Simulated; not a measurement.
## GdGe2Pd2: parallel and opposed starts

Does GdGe2Pd2 prefer parallel or opposed moments?

Method: LDA with U = 6 eV on Gd f; plane-wave spin-polarised DFT, collinear, default PAW files, self-consistent single point.

**1. The starting structure**

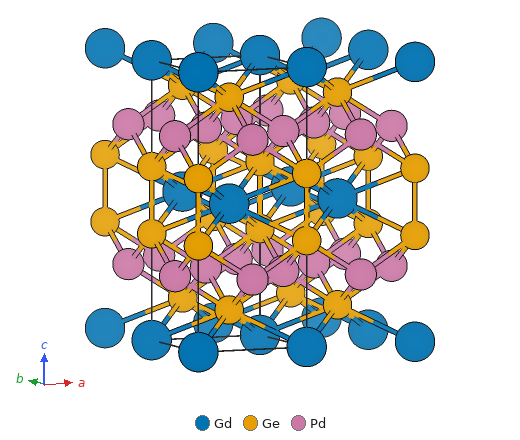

The starting structure, seen slightly off an axis (gadolinium blue, germanium orange, palladium pink). 2×2×1 cells are drawn. This picture shows the conventional cell, with its axes. Some periodic images of atoms are drawn too.

**2. Order 1, typed as ferro +**

The density is converged from the given moments; the state reached depends on that start.

All moments start parallel, the simplest order.

Input file input.yaml:

```yaml
crystal:
  lattice:
    - [-2.12711654, 2.12711654, 5.07986169]
    - [2.12711654, -2.12711654, 5.07986169]
    - [2.12711654, 2.12711654, -5.07986169]
  atoms:
    - { symbol: Gd, position: [0.0, 0.0, 0.0], spin: 7.0 }
    - { symbol: Ge, position: [0.61991135, 0.61991135, 0.0] }
    - { symbol: Ge, position: [0.38008865, 0.38008865, 0.0] }
    - { symbol: Pd, position: [0.25, 0.75, 0.5] }
    - { symbol: Pd, position: [0.75, 0.25, 0.5] }
magnetization:
  spin_polarized: true
kpoints:
  mp_grid: { grid: [12, 12, 12] }
hamiltonian:
  xc: lda
  hubbard:
    sites: [{ species: Gd, l: f, u_eff: 6.0 }]
    projectors: ortho-atomic
scf:
  occupations: { method: fermi_dirac, width: 0.1 }
checkpoint:
  write: ground.run
  compress: false
  write_wavefunctions: false
  write_every: 100000
```

Command:

```
> dft run input.yaml --threads 4 --pin off --max-ram 8192MiB --backend cpu --events-out ev --progress --plain --runs-dir out
```

The runs that follow: order 2, typed as antiferro q=(0,0,1/2) +−; order 3, typed as antiferro q=(1/2,1/2,1/2) +−; start 4: antiferro q=(0,1/2,0) +−; the states side by side. Settings of the main run: cutoff 420 eV, 12×12×12 k-mesh, Fermi-Dirac occupations, smearing width 0.1 eV, start orbitals atoms, PAW set soft 2.

Q: Predict the largest site moment in that state.

Of the runs that finished, the antiferromagnetic state from the start «antiferro q=(0,1/2,0) +−» lies lowest, with moments up to 7.12 μB, 2.7 meV a magnetic atom below the next, another antiferromagnetic state. The moments on Gd change by no more than 1 % between the orders, so they keep their size. These are free energies at a smearing of 0.1 eV; extrapolated to zero width the step to the next state is 3.26 meV a magnetic atom.

```
lowest state found                : antiferromagnetic (started as antiferro q=(0,1/2,0) +−)
largest site moment in that state : 7.12 μB
net moment a cell in that state   : 0 μB
next state                        : antiferromagnetic, 2.69 meV a magnetic atom higher
```

Wall times in the study that this comes from, which may hold more runs than are used here (SCF, LDA+U, spin-polarised, GdGe2Pd2, cutoff 420 eV), all on 4 threads of AMD EPYC 9R14 (Zen 4), shared host:

| atoms | k-mesh | wall time |
| --- | --- | --- |
| 5 | 12×12×12 | 26 s |
| 10 | 12×12×6 | 61 s |
| 10 | 6×12×12 | 43 s |
| 10 | 12×6×12 | 1.7 min |

[Logs and program files are shortened in this print: banners, set-up blocks, solver, clock and traceback lines can be left out without a mark of their own.]

[Logs are printed without paths, hosts, clocks, repeated set-up lines and the standing remarks that a program may print on its own settings, such as how far it seeks lower states.]

[Hosts, paths, dates, database ids (printed as entryN), source tags and the programs' standing remarks are cut or masked in the printed files.]

[Where a cell is said to come from a database of computed structures, the database is the Materials Project.]
